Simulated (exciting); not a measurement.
Consider Ta.

The calculation's input:

```
<input>
  <title>Ta</title>
  <structure speciespath="./" tshift="false" cartesian="true">
    <crystal scale="1.88972612463">
      <basevect>2.900372072600 0.000000000000 0.000000000000</basevect>
      <basevect>-1.450186036300 2.511795895300 0.000000000000</basevect>
      <basevect>0.000000000000 0.000000000000 5.166274000000</basevect>
    </crystal>
    <species speciesfile="Ta.xml" rmt="2.3">
      <atom coord="-0.000000000274 3.164404215542 2.440710736194"/>
      <atom coord="2.740454438638 1.582202107534 7.322132208581"/>
    </species>
  </structure>
  <groundstate do="fromscratch" ngridk="11 11 5" rgkmax="8" gmaxvr="14" lmaxapw="10" lmaxmat="10" lmaxvr="8" stype="Fermi Dirac" swidth="0.00367493" nempty="18" ValenceRelativity="iora*" epsengy="1e-05" epspot="1e-05" maxscl="60" outputlevel="high">
    <libxc exchange="XC_GGA_X_PW91" correlation="XC_GGA_C_PW91"/>
  </groundstate>
  <properties>
    <bandstructure>
      <plot1d>
        <path steps="60">
          <point coord="0 0 0" label="G"/>
          <point coord="0.5 0 0" label="M"/>
          <point coord="0.3333333333 0.3333333333 0" label="K"/>
          <point coord="0 0 0" label="G"/>
          <point coord="0 0 0.5" label="A"/>
          <point coord="0.5 0 0.5" label="L"/>
          <point coord="0.3333333333 0.3333333333 0.5" label="H"/>
          <point coord="0 0 0.5" label="A" breakafter="true"/>
          <point coord="0.5 0 0.5" label="L"/>
          <point coord="0.5 0 0" label="M" breakafter="true"/>
          <point coord="0.3333333333 0.3333333333 0" label="K"/>
          <point coord="0.3333333333 0.3333333333 0.5" label="H"/>
        </path>
      </plot1d>
    </bandstructure>
    <dos nwdos="300" winddos="-0.6 0.5" inttype="tetra" ngrdos="100" nsmdos="0"/>
    <chargedensityplot>
      <plot3d>
        <box grid="15 15 26">
          <origin coord="0 0 0"/>
          <point coord="1 0 0"/>
          <point coord="0 1 0"/>
          <point coord="0 0 1"/>
        </box>
      </plot3d>
    </chargedensityplot>
    <elfplot>
      <plot3d>
        <box grid="15 15 26">
          <origin coord="0 0 0"/>
          <point coord="1 0 0"/>
          <point coord="0 1 0"/>
          <point coord="0 0 1"/>
        </box>
      </plot3d>
    </elfplot>
    <exccplot>
      <plot3d>
        <box grid="15 15 26">
          <origin coord="0 0 0"/>
          <point coord="1 0 0"/>
          <point coord="0 1 0"/>
          <point coord="0 0 1"/>
        </box>
      </plot3d>
    </exccplot>
  </properties>
</input>
```

Launched as:

```sh
OMP_NUM_THREADS=1 exciting_smp
```

Below, planes, directions and counts refer to the conventional cell (a = 2.90 Å, b = 2.90 Å, c = 5.17 Å, α = 90.00°, β = 90.00°, γ = 120.00°).

Space group P6₃/mmc; a structure from a database of computed crystals, not necessarily the ambient phase.

All numbers below come from Kohn-Sham DFT of a periodic cell, PW91, all-electron LAPW+lo, shipped species files (exciting).

> Predict the electron density and electron localisation function between the atoms.

Ta–Ta (3.08 Å): the density is about 0.24 e/Å³ at the midpoint; the ELF is about 0.30 at the midpoint.

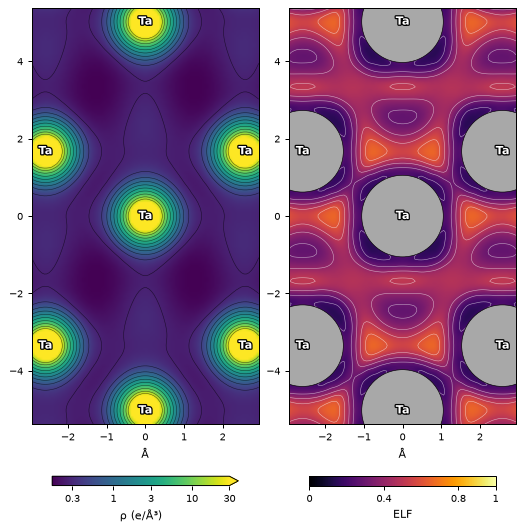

Computed electron density and electron localisation function on the (110) plane of the conventional cell, in this order. Grey discs cover the atomic cores in the ELF map. 

The calculation treats all electrons.

The PW91 band structure behind this (2 atoms in its input) took 2.9 min on one thread of Arm Neoverse V2. The host was shared, so the time is rough.
